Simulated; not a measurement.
**BeB2: 7 runs along one coordinate**

System: BeB2 (3 atoms in the cell).
Method: DFT LDA+D3(BJ), scalar-relativistic, plane waves, PAW, no spin polarisation.

The 7 runs differ only in the geometry, by a strain of the cell at fixed fractional positions. Against run 4, the strain is εzz = η. The structure derives from a Materials Project entry.

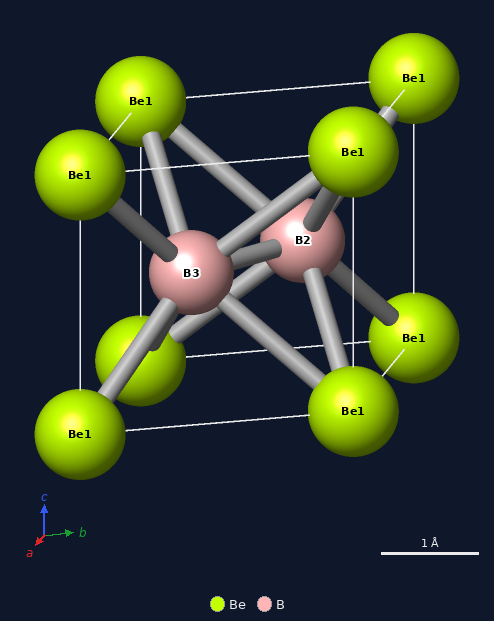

Figure 1. The structure of run 4 (ball-and-stick view of the cell of the calculation, seen slightly off an axis; atoms are numbered from 1 in the order of the input).

**Input of run 4**
```yaml
crystal:
  lattice:
    - [2.9603, 0.0, 0.0]
    - [-1.48015, 2.5636950028, 0.0]
    - [0.0, 0.0, 2.7734531011]
  atoms:
    - { symbol: Be, position: [0.0, 0.0, 0.0] }
    - { symbol: B, position: [0.3333333333, 0.6666666667, 0.5] }
    - { symbol: B, position: [0.6666666667, 0.3333333333, 0.5] }
basis:
  ecutwfc: 520.0
kpoints:
  mp_grid: { grid: [15, 15, 14] }
hamiltonian:
  xc: lda
  pseudopotentials: { kind: paw }
  dispersion: d3bj
scf:
  occupations: { method: gaussian, width: 0.15 }
output:
  forces: true
  stress: true
  eigenvalues: true
```

Command:
```bash
dft run input.yaml --threads 1 --pin off --max-ram 2048MiB --backend cpu --events-out ev --progress --plain --runs-dir out
```

Run 5 differs from it as follows:
```diff
-    - [0.0, 0.0, 2.7734531011]
+    - [0.0, 0.0, 2.9731]
```

**Results, with one run withheld**

```tsv
run	strain parameter η (%)	free energy per atom, from the lowest run given (meV)	pressure (GPa)
1	−21.5995	323.75	26.67
2	−14.3991	135.20	6.34
3	−7.1987	25.61	−6.20
4	0.0000	0.00	−14.60
5	7.1985	?	?
6	14.3989	119.28	−24.03
7	21.5993	238.97	−26.09
```

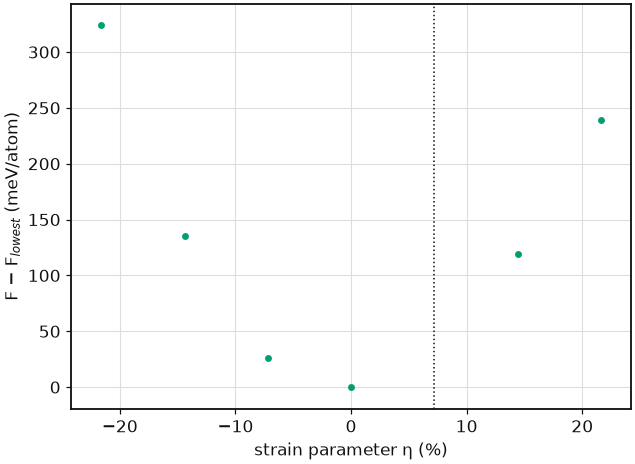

Figure 2. Free energy per atom of the runs given; the dotted line marks run 5.

Estimate the energy of run 5 from the others.

A cubic polynomial in the coordinate, fitted to the 6 runs given, misses them by at most 3.00 meV per atom. With x = η + 1.1999, it reads F = −0.11665 − 0.76189 x + 0.62569 x² − 0.0057643 x³ (meV per atom). At run 5 it gives 34.20 meV per atom, and the run itself gives 35.95. The fit has its minimum at η = −0.5858 %. So low a polynomial doesn't follow these energies more closely.

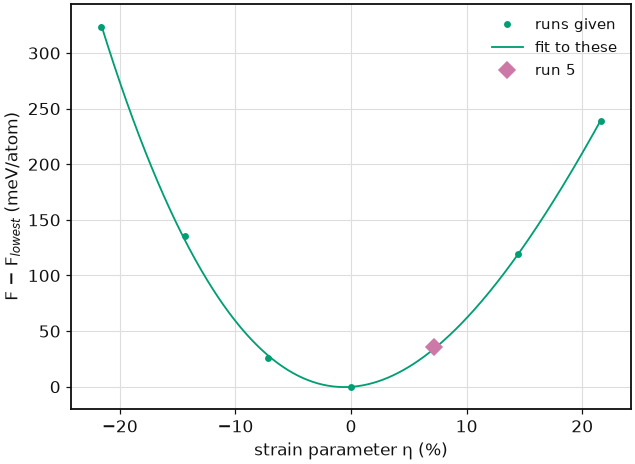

Figure 3. The fit and the withheld run.

**Output, shortened to warnings, some set-up lines, iterations and results (run 5)**
```
Warning: the engine holds no damping parameters fitted to this dispersion correction and functional, so the run takes those fitted to pbe (hamiltonian.dispersion, under Limitations)
Basis set: ecut = 520 eV, 635 PW (Γ)
Symmetry: 24 space group operations
k-points: 216 of 3150
Initial density: superposition of atomic densities (neutral atoms: chi_scale 0, normalization atom), corrected by the library's trained network
[...]
SCF iter   1: F=—  HF=-388.071496 eV  |F-HF|=—  |Δ(HF+E_count)|=         —  Δρ=4.75e-3  dr2=4.20e-3  ethr=1.77e-3  ⟨swp⟩=5.1  Hψ=12801  notcnv=0
SCF iter   2: F=—  HF=-388.070435 eV  |F-HF|=—  |Δ(HF+E_count)|=   1.06e-3  Δρ=2.73e-3  dr2=1.45e-3  ethr=5.25e-5  ⟨swp⟩=1.0  Hψ=3456  notcnv=0
SCF iter   3: F=—  HF=-388.069941 eV  |F-HF|=—  |Δ(HF+E_count)|=   4.94e-4  Δρ=5.56e-4  dr2=1.11e-4  ethr=1.82e-5  ⟨swp⟩=2.1  Hψ=2500  notcnv=0
SCF iter   4: F=—  HF=-388.069902 eV  |F-HF|=—  |Δ(HF+E_count)|=   3.97e-5  Δρ=7.73e-5  dr2=6.33e-7  ethr=1.39e-6  ⟨swp⟩=2.5  Hψ=2526  notcnv=0
SCF iter   5: F=—  HF=-388.069902 eV  |F-HF|=—  |Δ(HF+E_count)|=   1.98e-7  Δρ=2.28e-5  dr2=1.87e-7  ethr=7.91e-9  ⟨swp⟩=2.5  Hψ=2549  notcnv=0
SCF iter   6: F=-388.069902 eV  HF=-388.069902 eV  |F-HF|=3.44e-10  |Δ(HF+E_count)|=   6.60e-8  Δρ=1.11e-6  dr2=4.83e-10  ethr=1.25e-9  ⟨swp⟩=4.5  Hψ=5739  notcnv=0
SCF 1 converged in 6 iterations: F = -388.069902 eV  dr2 = 4.83e-10
SCF converged after 6 iterations
Free energy (F): -388.069902 eV
Harris-Foulkes:  -388.069902 eV  (|F-HF|=3.44e-10)
Internal energy: -388.064209 eV  (E = F + TS)
E sigma→0 (E₀):  -388.067055 eV
Entropy (-TS):   -0.005693 eV (-1.898 meV/atom)
Fermi energy:    8.668494 eV
--- Per-component energies (eV) ---
  E_band       = 24.241429
  E_kinetic    = 117.570675
  E_local      = -45.295390  (includes V_loc(G=0)·N_el)
  E_nonlocal   = 28.183406
  E_hartree    = 14.063809
  E_xc         = -83.397496
  E_vxc        = -96.800695  (∫ρ·V_xc dr)
  E_paw        = -200.002278  (= ΣΔE_a)
  E_vpaw       = -7.544046  (= ΣTr[D̂ρ^β])
  E_aug_tail   = -0.000005  (compensation charges beyond the density's cutoff)
  E_ewald      = -218.566253
  E_disp       = -0.742631  (pairwise vdW)
  E_core_change = 0.121956  (= ΣΔE_core)
  E_smearing   = -0.005693  (= −TS)
  E_closure    = 0.000000  (closes the sum)
  Σ components = -388.069902   (vs F -388.069902, Δ=0.00e0)
--- Forces (eV/Å), atoms counted from 1 ---
  atom   1  Be     0.00000000    -0.00000000     0.00000000
  atom   2  B      0.00000000     0.00000000     0.00000000
  atom   3  B     -0.00000000     0.00000000     0.00000000
  max |Σ_I F_I| component: 1.64e-32 eV/Å
--- Stress (GPa, compression-positive) ---
      -20.510704       0.000000       0.000000
        0.000000     -20.510704       0.000000
        0.000000       0.000000     -19.975877
  P = ⅓ Tr σ = -20.3324 GPa (-203.324 kbar)
```

Notes on the run: the dispersion correction has no parameters fitted for this combination and takes those fitted for PBE.

Timing: 7 timed runs behind this (LDA+D3(BJ) single point; inputs of 3 atoms) took 4.2 to 6.2 s of wall time each (median 5.2 s), on one thread of Arm Neoverse N1. The hosts were shared with other jobs. The program was a development build.
